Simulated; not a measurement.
# Single-point calculation, with input and output: Fe₃Co

- system: Fe₃Co (P4/mmm, 8 atoms in the cell)
- method: DFT, PBEsol, plane waves, PAW, spin-polarised

The structure derives from a Materials Project entry. Figures and captions count atoms from 1; the log counts them from 0 in places.

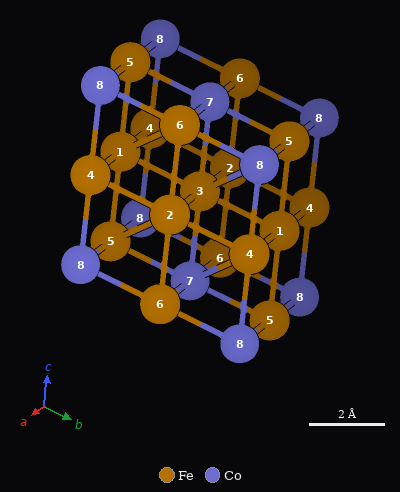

Figure 1. The structure (ball-and-stick view of the cell of the calculation, seen slightly off an axis; atoms are numbered from 1 in the order of the input).

## Input file
```yaml
crystal:
  lattice:
    - [0.0, 3.9673711551, -2.7911187603]
    - [0.0, -3.9673711551, -2.7911187603]
    - [-3.9673711551, 0.0, 2.7911187603]
  atoms:
    - { symbol: Fe, position: [0.5, 0.0, 0.5], spin: 2.48 }
    - { symbol: Fe, position: [0.0, 0.5, 0.5], spin: 2.48 }
    - { symbol: Fe, position: [0.5, 0.5, 0.5], spin: 2.8 }
    - { symbol: Fe, position: [0.0, 0.0, 0.5], spin: 2.8 }
    - { symbol: Fe, position: [0.5, 0.0, 1.0], spin: 2.8 }
    - { symbol: Fe, position: [0.0, 0.5, 1.0], spin: 2.8 }
    - { symbol: Co, position: [0.5, 0.5, 0.0], spin: 1.97 }
    - { symbol: Co, position: [0.0, 0.0, 0.0], spin: 1.97 }
basis:
  ecutwfc: 420
kpoints:
  mp_grid: { grid: [10, 10, 10], shift: [0.5, 0.5, 0.5] }
hamiltonian:
  xc: pbesol
scf:
  occupations: { method: gaussian, width: 0.1 }
output:
  forces: true
  eigenvalues: true
  stress: true
magnetization:
  spin_polarized: true
```

Command:
```bash
dft run input.yaml --threads 1 --pin off --max-ram 2560MiB --backend cpu --events-out ev --progress --plain --runs-dir out
```

## What the program printed
```
Engine: dft, aarch64-unknown-linux-gnu
Pseudopotentials: kind: paw
Pseudopotential: Fe, paw, valence charge 16, recommended cutoff 420 eV (normal), Fe.paw
Pseudopotential: Co, paw, valence charge 17, recommended cutoff 420 eV (normal), Co.paw
Functional definition: PBEsol
  exchange = pbesol_x
  correlation = pbesol_c
Crystal: 8 atoms, lattice volume = 87.865 Å³
Basis set: ecut = 420 eV, 1721 PW (Γ), exchange–correlation on 72×72×72 points (8 copies of the dense FFT grid, shifted against one another)
Bands: 91, of which v1, the nominal top of the filled ones, is band 65 counted from 1 (64 counted from 0)
Symmetry: 32 space group operations
Space group: P4/mmm (ITA 123), of the structure as read, at distance tolerance 4.4e-5 Å
Magnetic group: BNS 123.339 (UNI 999), of the structure as read, at distance tolerance 4.4e-5 Å
k-points: 99 of 1000
Non-local potential: Fe, projectors of the file, l = 0: 3, l = 1: 2, l = 2: 3, l = 3: 1
Non-local potential: Co, projectors of the file, l = 0: 3, l = 1: 2, l = 2: 3, l = 3: 1
PAW form: soft (Blöchl's): semilocal exchange-correlation on the pseudo side does not see the compensation charge
PAW frozen core: Fe, regenerated for the run's functional, and the local potential with it (the file was generated under x = pbe(κ = 0.804, μ = 0.2195149727645171), c = pbe(β = 0.06672455060314922))
PAW frozen core: Co, regenerated for the run's functional, and the local potential with it (the file was generated under x = pbe(κ = 0.804, μ = 0.2195149727645171), c = pbe(β = 0.06672455060314922))
PAW one-centre angular grid: Fe, 590 points (default); XC on 64 Gauss nodes
PAW one-centre angular grid: Co, 590 points (default); XC on 64 Gauss nodes
Initial density: superposition of atomic densities (chi_scale 0.1, normalization cell)
Starting moments: Σ|m| = 20.1 μB on 8 of 8 sites
Initial wavefunctions: pseudopotential atomic-orbital guess
Functional: x = pbesol(κ = 0.804, μ = 0.12345679012345678), c = pbesol(β = 0.046)
SCF iter   1: F=—  HF=-36879.538719 eV  |F-HF|=—  |Δ(HF+E_count)|=         —  Δρ=8.65e-2 (↑7.86e-2 ↓8.65e-2)  dr2=1.30e1  dr2_m=7.86e-1  M=17.436 μB ∫|m|=17.643 μB  β_m=0.30  ethr=3.10e-3  ⟨swp⟩=4.9  Hψ=55543  notcnv=0  defer=440
Mixer restart at iter 1: flushing history
preconditioner: auto → Kerker (q_TF=auto, 2.912 Å⁻¹)  [metal: Δε(μ)=0.005 eV  Ē_g=8.439 eV  σ=0.100 eV  W_gap=0.03  n_scr=42 (ndim 8)  ℏωp=32.2 eV  f_vac=0.000  D(μ)=6.17/eV (n_scr^D=78)]
spin=Collinear: Kerker preconditioning applied to the charge; magnetization (m = ρ↑ − ρ↓) channel mixes plain (no charge-response kernel on spin).
SCF iter   2: F=—  HF=-36875.060804 eV  |F-HF|=—  |Δ(HF+E_count)|=    4.48e0  Δρ=4.65e-2 (↑1.54e-2 ↓4.65e-2)  dr2=1.52e0  dr2_m=4.88e-1  M=18.170 μB ∫|m|=18.523 μB  β_m=0.37  ethr=3.10e-3  ⟨swp⟩=2.7  Hψ=30502  notcnv=0  defer=2207
SCF iter   3: F=—  HF=-36876.798568 eV  |F-HF|=—  |Δ(HF+E_count)|=    1.74e0  Δρ=2.02e-2 (↑1.98e-2 ↓2.02e-2)  dr2=7.50e-2  dr2_m=2.77e-1  M=18.349 μB ∫|m|=18.887 μB  β_m=0.63  ethr=1.17e-3  ⟨swp⟩=2.0  Hψ=22811  notcnv=0  defer=2207
SCF iter   4: F=—  HF=-36878.930430 eV  |F-HF|=—  |Δ(HF+E_count)|=    2.13e0  Δρ=1.64e-2 (↑1.64e-2 ↓1.37e-2)  dr2=3.65e-1  dr2_m=4.03e-2  M=18.196 μB ∫|m|=18.930 μB  β_m=0.66  ethr=5.77e-5  ⟨swp⟩=2.5  Hψ=34182  notcnv=0  defer=2203
SCF iter   5: F=—  HF=-36879.181538 eV  |F-HF|=—  |Δ(HF+E_count)|=   2.51e-1  Δρ=1.20e-2 (↑1.20e-2 ↓3.30e-3)  dr2=1.17e-1  dr2_m=2.22e-2  M=18.183 μB ∫|m|=18.968 μB  β_m=0.69  ethr=5.77e-5  ⟨swp⟩=2.1  Hψ=35609  notcnv=0  defer=2222
SCF iter   6: F=—  HF=-36879.250929 eV  |F-HF|=—  |Δ(HF+E_count)|=   6.94e-2  Δρ=1.75e-3 (↑1.75e-3 ↓1.13e-3)  dr2=3.15e-3  dr2_m=7.89e-4  M=18.066 μB ∫|m|=18.881 μB  β_m=0.84  ethr=5.77e-5  ⟨swp⟩=2.1  Hψ=29365  notcnv=0  defer=2233
SCF iter   7: F=—  HF=-36879.254604 eV  |F-HF|=—  |Δ(HF+E_count)|=   3.67e-3  Δρ=1.31e-3 (↑1.20e-3 ↓1.31e-3)  dr2=3.21e-3  dr2_m=2.88e-4  M=18.066 μB ∫|m|=18.899 μB  β_m=0.83  ethr=2.42e-6  ⟨swp⟩=2.0  Hψ=31166  notcnv=0  defer=2233
SCF iter   8: F=—  HF=-36879.254415 eV  |F-HF|=—  |Δ(HF+E_count)|=   1.89e-4  Δρ=7.13e-4 (↑5.37e-4 ↓7.13e-4)  dr2=1.04e-3  dr2_m=3.97e-5  M=18.059 μB ∫|m|=18.892 μB  β_m=0.80  ethr=2.42e-6  ⟨swp⟩=2.1  Hψ=22020  notcnv=0  defer=2233
SCF iter   9: F=—  HF=-36879.254273 eV  |F-HF|=—  |Δ(HF+E_count)|=   1.42e-4  Δρ=4.28e-4 (↑4.28e-4 ↓2.51e-4)  dr2=2.64e-4  dr2_m=1.40e-5  M=18.056 μB ∫|m|=18.889 μB  β_m=0.76  ethr=8.00e-7  ⟨swp⟩=2.1  Hψ=24671  notcnv=0  defer=2233
SCF iter  10: F=—  HF=-36879.254327 eV  |F-HF|=—  |Δ(HF+E_count)|=   5.41e-5  Δρ=1.84e-4 (↑8.48e-5 ↓1.84e-4)  dr2=3.24e-5  dr2_m=3.53e-6  M=18.052 μB ∫|m|=18.886 μB  β_m=0.88  ethr=2.03e-7  ⟨swp⟩=2.0  Hψ=23690  notcnv=0  defer=2233
SCF iter  11: F=—  HF=-36879.254335 eV  |F-HF|=—  |Δ(HF+E_count)|=   7.95e-6  Δρ=6.40e-5 (↑6.40e-5 ↓4.22e-5)  dr2=4.85e-6  dr2_m=5.81e-7  M=18.052 μB ∫|m|=18.885 μB  β_m=0.94  ethr=2.50e-8  ⟨swp⟩=2.0  Hψ=30376  notcnv=0  defer=2233
SCF iter  12: F=—  HF=-36879.254335 eV  |F-HF|=—  |Δ(HF+E_count)|=   2.70e-7  Δρ=3.20e-5 (↑3.20e-5 ↓1.53e-5)  dr2=1.27e-6  dr2_m=7.87e-8  M=18.053 μB ∫|m|=18.886 μB  β_m=0.87  ethr=3.73e-9  ⟨swp⟩=2.0  Hψ=27522  notcnv=0  defer=2233
SCF iter  13: F=—  HF=-36879.254335 eV  |F-HF|=—  |Δ(HF+E_count)|=   1.85e-7  Δρ=1.20e-5 (↑9.77e-6 ↓1.20e-5)  dr2=2.69e-7  dr2_m=1.04e-8  M=18.052 μB ∫|m|=18.886 μB  β_m=0.77  ethr=9.76e-10  ⟨swp⟩=2.0  Hψ=23762  notcnv=0  defer=2233
SCF iter  14: F=—  HF=-36879.254335 eV  |F-HF|=—  |Δ(HF+E_count)|=   2.05e-8  Δρ=1.99e-6 (↑6.34e-7 ↓1.99e-6)  dr2=2.74e-9  dr2_m=7.01e-10  M=18.052 μB ∫|m|=18.886 μB  β_m=0.80  ethr=2.07e-10  ⟨swp⟩=2.0  Hψ=21438  notcnv=0  defer=2233
SCF iter  15: F=-36879.254335 eV  HF=-36879.254335 eV  |F-HF|=2.44e-9  |Δ(HF+E_count)|=  6.40e-10  Δρ=1.32e-6 (↑7.55e-7 ↓1.32e-6)  dr2=2.84e-9  dr2_m=2.35e-10  M=18.052 μB ∫|m|=18.886 μB  ethr=2.11e-12  ⟨swp⟩=6.8  Hψ=78936  notcnv=0
SCF 1 converged in 15 iterations: F = -36879.254335 eV  dr2 = 2.84e-9
  greatest PAW one-centre occupation: 1.002 electrons in one spin orbital (limit 2), on the Fe atom at site 5 (counted from 0), in its partial waves of l = 1
```

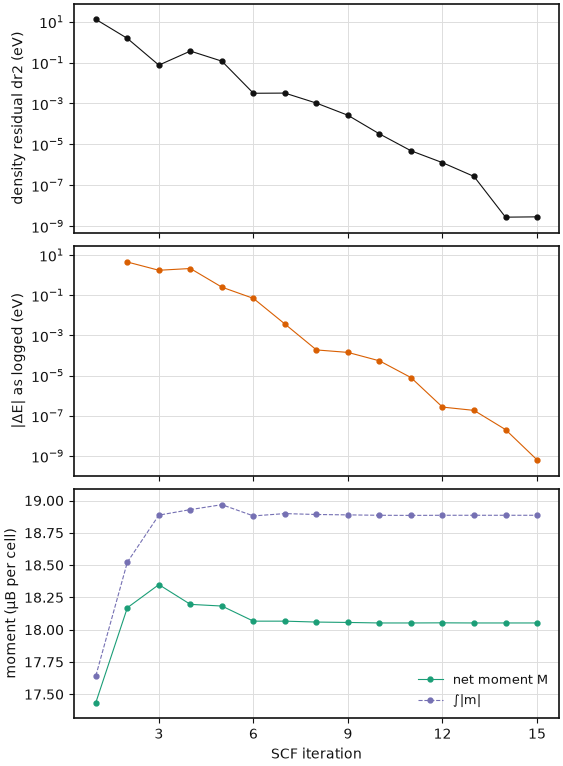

Figure 2. Convergence of the self-consistent field: density residual dr2, size of the energy change and magnetic moment against the SCF iteration. The residual comes down, with one marked jump up, by a factor of about 5, at step 4. The net moment goes from 17.4 to 18.1 μB per cell.

```
SCF converged after 15 iterations
Magnetization: 18.0523 μB (74.0261 up, 55.9739 down)
Absolute magnetization: 18.8876 μB (∫|ρ↑−ρ↓|, with the PAW one-centre terms)
Spin contamination: 0.2735 ħ² per cell (⟨S²⟩ above its minimum at these occupations)
Per-site moments (μB) at R_I (Å): [(2.270075218108163, 1.0004799910948865), (2.270075218108163, 1.0004799910948865), (2.5513815868144603, 1.0004799910948865), (2.5513815868144603, 1.0004799910948865), (2.5513815868144603, 1.0004799910948865), (2.5513815868144603, 1.0004799910948865), (1.7920631609270248, 1.0004799910948865), (1.7920631609270248, 1.0004799910948865)]
Free energy (F): -36879.254335 eV
Harris-Foulkes:  -36879.254335 eV  (|F-HF|=2.44e-9)
Internal energy: -36879.229014 eV  (E = F + TS)
E sigma→0 (E₀):  -36879.241674 eV
Entropy (-TS):   -0.025321 eV (-3.165 meV/atom)
Fermi energy:    19.095853 eV
--- Per-component energies (eV) ---
  E_band       = -1703.362743
  E_kinetic    = 3014.717827
  E_local      = -17851.774043  (includes V_loc(G=0)·N_el)
  E_nonlocal   = 2232.801941
  E_hartree    = 7490.402065
  E_xc         = -1019.968252
  E_vxc        = -1319.938692  (∫ρ·V_xc dr)
  E_paw        = -10976.364977  (= ΣΔE_a)
  E_vpaw       = -2759.981284  (= ΣTr[D̂ρ^β])
  E_aug_tail   = 0.005375  (compensation charges beyond the density's cutoff)
  E_ewald      = -19770.500998
  E_core_change = 1.452048  (= ΣΔE_core)
  E_smearing   = -0.025321  (= −TS)
  E_closure    = 0.000000  (closes the sum)
  Σ components = -36879.254335   (vs F -36879.254335, Δ=0.00e0)
--- Forces (eV/Å), atoms counted from 1 ---
  atom   1  Fe    -0.00000000    -0.00000000     0.00000000
  atom   2  Fe    -0.00000000    -0.00000000     0.00000000
  atom   3  Fe    -0.00000000     0.00000000     0.00000000
  atom   4  Fe    -0.00000000     0.00000000     0.00000000
  atom   5  Fe    -0.00000000     0.00000000     0.00000000
  atom   6  Fe    -0.00000000     0.00000000     0.00000000
  atom   7  Co     0.00000000     0.00000000     0.00000000
  atom   8  Co     0.00000000     0.00000000     0.00000000
  max |Σ_I F_I| component: 5.43e-28 eV/Å
--- Stress (GPa, compression-positive) ---
        0.119755       0.000000       0.000000
        0.000000       0.119755      -0.000000
       -0.000000       0.000000       0.275369
  P = ⅓ Tr σ = 0.1716 GPa (1.716 kbar)
--- Band table (eV; the first three rows and the last of 198) ---
  k-point 0 ↑: bands = ["-76.8704", "-76.8665", "-69.0334", "-69.0151", "-69.0147", "-69.0147", "-68.5793", "-68.5790", "-40.3143", "-40.2637", "-40.2567", "-40.2563", "-40.2513", "-40.2510", "-35.2890", "-35.2863", "-35.2854", "-35.2767", "-35.2752", "-35.2684", "-35.2229", "-35.1988", "-35.1948", "-35.1854", "-35.1500", "-35.0928", "-34.7283", "-34.7234", "-34.7006", "-34.6916", "-34.6875", "-34.6825", "10.2039", "13.6586", "13.6944", "13.7566", "13.8225", "13.8253", "13.8309", "13.8800", "13.9136", "15.2117", "15.3083", "15.3130", "15.3162", "15.3519", "15.4123", "16.3521", "16.3903", "16.5062", "17.2350", "17.3342", "17.3737", "17.4188", "17.6499", "17.6672", "17.7067", "17.7347", "17.7456", "17.7482", "17.9310", "18.0025", "18.0259", "18.1369", "18.2492", "18.2797", "18.5099", "18.6409", "18.7109", "18.7525", "18.8460", "18.9582", "19.0586", "19.5536", "19.6250", "19.6693", "20.0284", "20.1096", "20.2306", "26.1249", "26.2246", "26.4049", "26.8015", "26.8246", "27.0132", "28.4376", "28.5274", "28.7838", "35.1014", "35.2134", "36.3475"]
  k-point 1 ↑: bands = ["-76.8704", "-76.8665", "-69.0317", "-69.0160", "-69.0147", "-69.0147", "-68.5799", "-68.5793", "-40.3135", "-40.2636", "-40.2567", "-40.2553", "-40.2513", "-40.2502", "-35.2848", "-35.2809", "-35.2791", "-35.2777", "-35.2638", "-35.2514", "-35.2284", "-35.2043", "-35.1885", "-35.1773", "-35.1508", "-35.0991", "-34.7410", "-34.7234", "-34.7210", "-34.6927", "-34.6917", "-34.6904", "10.5159", "13.6852", "13.7912", "13.8804", "13.9554", "13.9895", "14.0036", "14.0189", "14.0531", "15.2467", "15.3466", "15.3672", "15.3825", "15.4572", "15.5358", "16.3062", "16.3213", "16.6898", "16.7218", "16.8862", "17.0115", "17.3150", "17.3197", "17.3387", "17.5431", "17.5984", "17.6433", "17.6687", "17.7139", "17.7274", "17.8748", "17.9008", "18.0109", "18.0451", "18.2264", "18.2810", "18.5263", "18.6185", "18.6971", "18.7451", "19.1941", "19.1973", "19.9209", "20.0147", "20.8238", "20.8349", "21.0096", "26.2646", "26.3593", "26.6204", "27.5030", "27.5303", "27.7407", "28.0781", "28.3085", "29.2870", "34.7162", "34.9852", "35.6070"]
  k-point 2 ↑: bands = ["-76.8703", "-76.8665", "-69.0292", "-69.0176", "-69.0148", "-69.0147", "-68.5810", "-68.5793", "-40.3126", "-40.2634", "-40.2566", "-40.2540", "-40.2513", "-40.2492", "-35.2803", "-35.2766", "-35.2733", "-35.2728", "-35.2468", "-35.2366", "-35.2291", "-35.2123", "-35.1805", "-35.1635", "-35.1515", "-35.1100", "-34.7568", "-34.7474", "-34.7234", "-34.7064", "-34.6950", "-34.6919", "11.0168", "13.5199", "14.0049", "14.0906", "14.1476", "14.2476", "14.2500", "14.2574", "14.2667", "15.2938", "15.4012", "15.4150", "15.4793", "15.4901", "15.8250", "16.0734", "16.1853", "16.2724", "16.4220", "16.5669", "16.5977", "16.7314", "16.7939", "16.9742", "17.2986", "17.5026", "17.5398", "17.5915", "17.5915", "17.6967", "17.7424", "17.8055", "17.8369", "17.9820", "17.9969", "18.1871", "18.2707", "18.3660", "18.5886", "18.7193", "18.7522", "19.2314", "20.2111", "20.2932", "21.4189", "21.5865", "21.8075", "26.3367", "26.4082", "26.9812", "27.2408", "27.5580", "28.4827", "28.7335", "30.0966", "30.2481", "32.9003", "33.1663", "34.5044"]
  k-point 98 ↓: bands = ["-74.6741", "-74.6700", "-66.0376", "-66.0364", "-66.0359", "-66.0225", "-65.9264", "-65.9198", "-38.1650", "-38.1179", "-38.1179", "-38.1126", "-38.1126", "-38.1107", "-32.3478", "-32.3430", "-32.3311", "-32.3263", "-32.3252", "-32.3123", "-32.2612", "-32.2574", "-32.2504", "-32.2463", "-32.2388", "-32.2361", "-32.2022", "-32.1733", "-32.1673", "-32.1669", "-32.1652", "-32.1374", "13.9535", "14.5888", "14.6126", "14.6620", "14.6906", "15.1427", "16.7157", "16.7577", "16.7935", "16.9520", "17.0649", "17.0809", "17.4186", "17.6888", "17.7642", "17.9054", "17.9951", "18.2782", "18.3205", "18.3424", "18.3496", "18.5812", "18.7769", "18.8520", "18.9419", "18.9776", "19.0662", "19.0874", "19.1225", "19.2280", "19.6142", "19.7365", "19.8964", "20.1261", "20.1325", "20.1604", "20.1945", "20.5696", "20.9251", "20.9622", "20.9853", "21.3315", "21.5135", "21.6007", "21.6499", "21.7815", "27.6224", "27.6296", "28.4042", "28.5127", "29.5259", "29.5322", "30.3972", "31.0898", "35.4994", "35.6017", "35.6672", "35.7425", "35.8654"]
```

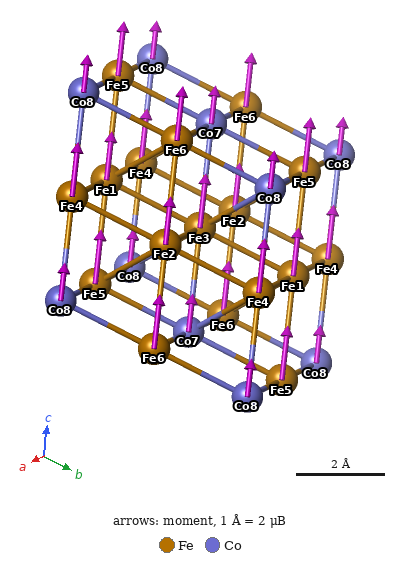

Figure 3. Magnetic moments of the sites as pink arrows (ball-and-stick view of the cell of the calculation, seen slightly off an axis; atoms are numbered from 1 in the order of the input); small moments hardly show. The run is collinear, so the axis drawn is arbitrary. Site moments: Fe3, Fe4, Fe5, Fe6 (2.55 μB); Fe1, Fe2 (2.27 μB); Co7, Co8 (1.79 μB). They are counted near the atoms and needn't add up to the moment of the cell.

## Summary

| quantity | value |
| --- | --- |
| outcome | converged |
| space group (tolerance 0.01 Å) | P4/mmm (123) |
| electrons treated | 130 |
| free energy | −36879.2543 eV |
| Fermi energy | 19.096 eV |
| gap on the k-point mesh | none (metallic) |
| net moment of the cell | 18.05 μB |
| integrated absolute moment | 18.89 μB |
| pressure | 0.17 GPa |
| largest force (length of the vector) | under 0.001 eV/Å |
| hardware | 1 thread of Arm Neoverse V1, 24 GiB of memory available, shared host |
| wall time | 3.6 min |
| peak memory | 1.3 GiB |

Settings chosen away from the usual ones: kpoints.mp_grid.shift set to [0.5, 0.5, 0.5].
